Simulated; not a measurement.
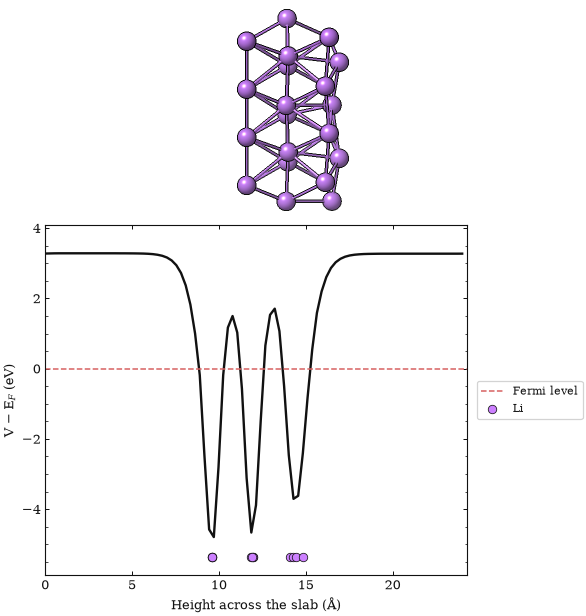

Plane-averaged electrostatic potential energy of an electron across the slab; circles at the bottom mark the heights of the atoms. The structure is drawn too.

System: a (110) slab cut from Li (Im-3m), 12 atoms in the cell, the slab at its places in the relaxed adsorbed structure.

```
Li
1.0
     5.75916    0.00000    0.00000
    -1.91972    5.42979    0.00000
     0.00000    0.00000   24.27213
Li
12
Direct
  0.25000 0.25000 0.32960
  0.25000 0.75000 0.32960
  0.75000 0.25000 0.32960
  0.75000 0.75000 0.32960
  0.50919 0.40329 0.42619
  0.54494 0.91742 0.42161
  0.03248 0.50479 0.42524
  0.05690 0.01405 0.42354
  0.77525 0.71787 0.51288
  0.78006 0.20951 0.52175
  0.26159 0.91423 0.52824
  0.31425 0.46855 0.54525
```

DFT PBE+D3(BJ), scalar-relativistic, plane waves, PAW, no spin polarisation, 4×4×1 k mesh, 420 eV cutoff.

### What is the work function?

The work function is 3.27 eV, the same on both faces. The two vacuum levels agree, so the slab has no net dipole along its normal.

### How thick are slab and vacuum?

The outermost atoms are 5.2 Å apart, which leaves 19.0 Å of vacuum in a cell 24.3 Å high.

The atoms aren't at rest in this cell (largest force 0.4 eV/Å), so the relaxed material can differ.

Run time: the PBE+D3(BJ) single point behind this (12 atoms in its input) took 6.8 s of wall time on 2 threads of Arm Neoverse V2, with a peak memory of 0.68 GiB. Command: `dft run input.yaml --threads 2 --pin off --max-ram 5120MiB --backend cpu --events-out ev --progress --plain --runs-dir out`. The host was shared, so the time is rough. The program was a development build.
